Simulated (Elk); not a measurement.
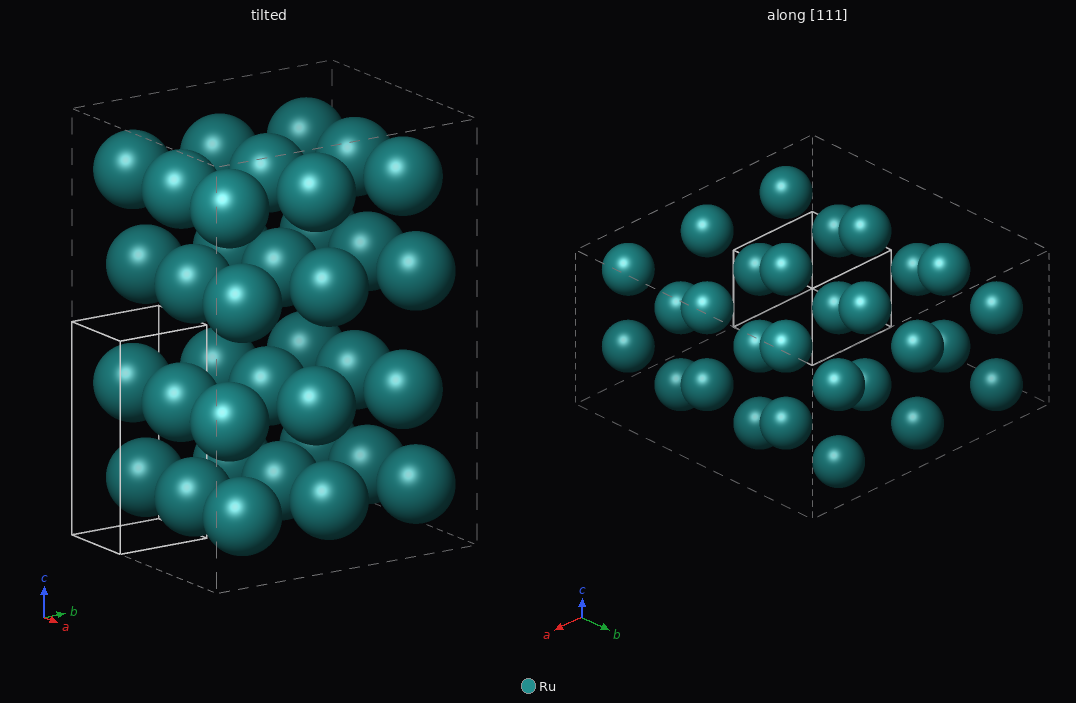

The crystal in a spheres-only representation, seen slightly off an axis and along [111]. The solid box is one conventional unit cell, and 3×3×2 cells are shown. Cell: a = 2.708 Å, b = 2.708 Å, c = 4.268 Å, α = 90.00°, β = 90.00°, γ = 120.00°.

The element is ruthenium. The symmetry is that of P6_3/mmc (No. 194), on a primitive hexagonal lattice. It belongs to the family called hexagonal close-packed (Mg type). The cell holds two atoms. Around each Ru lie twelve Ru in an anticuboctahedral arrangement at about 2.6 to 2.7 Å.

The cell started as a structure listed in the Materials Project. Earlier steps of the study may have refined or changed the cell and positions. An electronic-structure calculation with Elk was run on it.

Cost: the Elk run behind this (2 atoms in its input) took 58 s (wall time) on one thread (processor not recorded). The command was `OMP_NUM_THREADS=1 elk`.
